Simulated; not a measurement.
# How NaF absorbs light

Villiaumite (NaF) in the cubic space group Fm3̄m, a = 4.640 Å. The program computed the response with PBE, from independent transitions between the bands, on a mesh of 6 × 6 × 6 k-points, with Gaussian lines of 0.25 eV full width. The curve follows from the dielectric function.

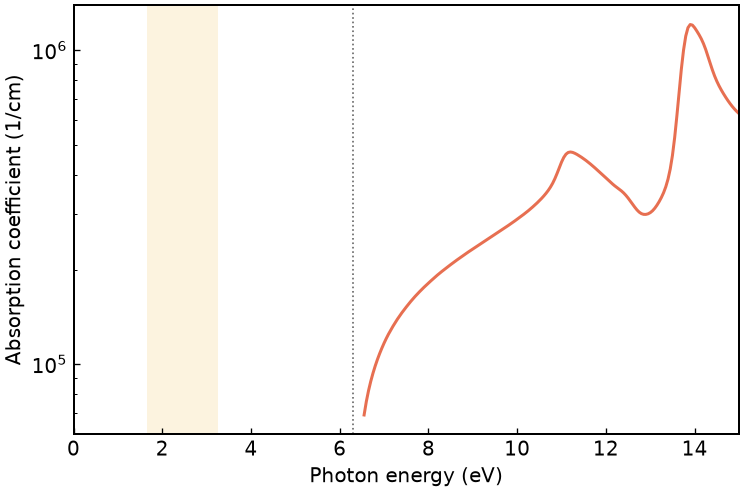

The dotted line marks the smallest vertical gap on the mesh, 6.29 eV. The absorption curve is drawn from 6.5 eV on, since nearer the gap the width of the lines shapes it. At 7.5 eV the coefficient is 150000 per cm, so the intensity falls to 1/e within 65.8 nm. Visible light is shaded. All of it lies below the calculated gap, so a perfect crystal would be colourless at this level.

Small bumps, above all near the onset, can be left over from the k-mesh. No excitons are included, and in a crystal with so wide a gap they dominate the measured onset. Local fields are left out too. The gap of PBE is as a rule too small: direct transitions that show just above it here may need more energy in the real crystal.

The run (SCF and optical response, PBE, NaF, 2 atoms, k-mesh 8×8×8, cutoff 420 eV, dense mesh 6×6×6) took 1.4 s on 4 threads of Arm Neoverse V2, shared host.
